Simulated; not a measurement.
The input:

```
crystal:
  lattice:
    - [4.1587516697, 0.0, 0.0]
    - [-2.0793758349, 3.601584594, 0.0]
    - [0.0, 0.0, 6.8240983622]
  atoms:
    - { symbol: Mn, position: [0.0, 0.0, 0.0], spin: 5.1 }
    - { symbol: I, position: [0.3333333333, 0.6666666667, 0.2454301379] }
    - { symbol: I, position: [0.6666666667, 0.3333333333, 0.7545698621] }
basis:
  ecutwfc: 420
  ecutrho_ratio: 4
kpoints:
  mp_grid: { grid: [6, 6, 4] }
hamiltonian:
  xc: pbe
  hubbard: { sites: [{ species: Mn, l: d, u_eff: 3.9 }] }
scf:
  occupations: { method: gaussian, width: 0.05 }
  lower_state_search: "off"
output:
  forces: true
  stress: true
  eigenvalues: true
  populations: true
  hubbard: { sites: [{ species: Mn, l: d }] }
  eigenstates:
    kpoints:
      - [0.0, 0.0, -0.5]
      - [0.007942631, -0.003971315, -0.5]
      - [-0.007942631, 0.003971315, -0.5]
      - [0.0, 0.00687852, -0.5]
      - [0.0, -0.00687852, -0.5]
      - [0.0, 0.0, -0.486966932]
      - [0.0, 0.0, -0.513033068]
      - [0.005616288, 0.002055704, -0.5]
      - [-0.005616288, -0.002055704, -0.5]
      - [0.005616288, -0.002808144, -0.490784229]
      - [-0.005616288, 0.002808144, -0.509215771]
      - [0.0, 0.004863848, -0.490784229]
      - [0.0, -0.004863848, -0.509215771]
      - [0.00458568, 0.001678475, -0.492475355]
      - [-0.00458568, -0.001678475, -0.507524645]
      - [0.0, -0.5, 0.0]
      - [0.007942631, -0.503971315, 0.0]
      - [-0.007942631, -0.496028685, 0.0]
      - [0.0, -0.49312148, 0.0]
      - [0.0, -0.50687852, 0.0]
      - [0.0, -0.5, 0.013033068]
      - [0.0, -0.5, -0.013033068]
      - [0.005616288, -0.497944296, 0.0]
      - [-0.005616288, -0.502055704, 0.0]
      - [0.005616288, -0.502808144, 0.009215771]
      - [-0.005616288, -0.497191856, -0.009215771]
      - [0.0, -0.495136152, 0.009215771]
      - [0.0, -0.504863848, -0.009215771]
      - [0.00458568, -0.498321525, 0.007524645]
      - [-0.00458568, -0.501678475, -0.007524645]
    de_dk: true
    e_range: [-1.946779544901, 1.947155562059]
magnetization:
  spin_polarized: true
checkpoint:
  read: start.run
  write: ck
  compress: false
  write_wavefunctions: false
  write_every: 100000
```

Command:
```bash
dft run input.yaml --threads 4 --pin off --max-ram 9216MiB --backend cpu --events-out ev --progress --plain --runs-dir out
```

How will the Mn d shell be filled?

Counting eigenvalues over 0.6 as filled, Mn has 5 filled d states (d⁵), 5 up and 0 down, high spin; the eigenvalues sum to 5.3. The small eigenvalues come from mixing with neighbours' orbitals.

Open shells can settle in several states, and this one need not be the lowest.

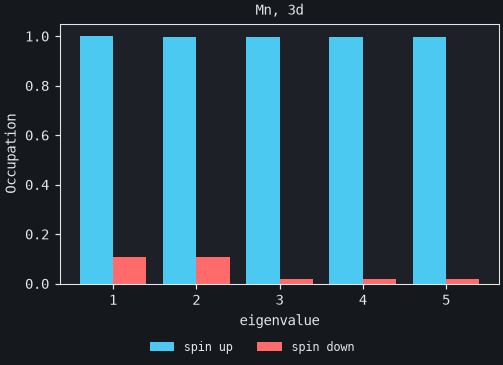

Eigenvalues of the local occupation matrix of the d shell (Löwdin-orthogonalised atomic projectors).

Time and hardware: the run behind this (3 atoms in its input, 3 SCF iterations) took 4.7 s (wall time) on 4 threads of Arm Neoverse V1, with a peak memory of 0.54 GiB. The host was shared, and the program was a development build.
